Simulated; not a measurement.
## Sb (R-3m, 2 atoms in the cell): free strain along c against strain, fitted and tested on a withheld row

System: Sb (R-3m, 2 atoms in the cell), 2 Sb in the cell. From the study “Sb (R-3m, 2 atoms in the cell) under biaxial strain in the (0001) plane, that of a and b”.

Method: DFT PBEsol, scalar-relativistic, plane waves, PAW; PAW set soft_1. Settings shared by all rows: cutoff 420 eV, 12×12×12 k-mesh. Spin-orbit coupling is left out, which can matter for the heavy elements here. The PAW files were made for PBE; the program adapts parts of them to the functional of the run, but their partial waves stay those of PBE, an approximation that was not tested in this session. Only the zone centre was solved, so an instability at another wavevector cannot show here.

Stress is positive in compression; energies are extrapolated to zero smearing, and E0 is that at rest; the edges not held and the atoms are relaxed in each cell; all runs use 12×12×12 k points and Methfessel-Paxton smearing of 0.2 eV.

Computed values, one withheld:

```tsv
strain (%)	free strain along c (%)
-4	5.002
-3	?
-2	2.316
-1	1.098
0	0.000
1	-0.990
2	-1.979
3	-2.973
4	-4.004
```

**Question.** Choose a law, fit it, and give the withheld free strain along c (strain = -3 %).

**Law.** A free edge answers a strain in proportion at first, so a cubic holds the ratio and its change. In symbols, y = c0 + c1 x + c2 x² + c3 x³, both in %, with free strain along c in %.

**Fit.** Least squares on 8 rows gives c0 = 0.027859, c1 = -1.04985, c2 = 0.029893 and c3 = -0.0047355.

```tsv
strain (%)	computed	fit	computed − fit
-4	5.002	5.0086	-0.0066
-2	2.316	2.2850	0.0310
-1	1.098	1.1123	-0.0143
0	0.000	0.0279	-0.0279
1	-0.990	-0.9968	0.0068
2	-1.979	-1.9902	0.0112
3	-2.973	-2.9805	0.0075
4	-4.004	-3.9963	-0.0077
```

At zero strain the ratio is −c1 = 1.05, the biaxial relaxation ratio of this plane.

**Prediction.** At strain = -3 % the law predicts 3.5743 %. The computed value is 3.580 %, 0.0057 above the prediction (0.2 % of it). The row lies between fitted rows, so this is an interpolation. The miss is smaller than the rms residual of the fit, 0.0169.

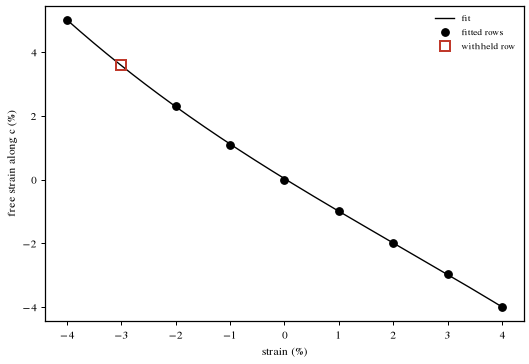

The rows, the fitted law and the withheld row.

Measured cost of this study's runs, whether or not they are used above (PBEsol, Sb, 2 atoms, k-mesh 12×12×12, cutoff 420 eV), all on 4 threads of Intel Xeon at 2.50GHz (Skylake/Cascade Lake), shared host:

| run | runs | wall time |
| --- | --- | --- |
| cell relaxation | 10 | 34 to 49 s each |
| DFPT phonons | 9 | 74 s to 2 min each |

[Logs are printed without paths, hosts, clocks, repeated set-up lines and the standing remarks that a program may print on its own settings, such as how far it seeks lower states.]

[Hosts, paths, dates, database ids (printed as entryN), source tags and the programs' standing remarks are cut or masked in the printed files.]
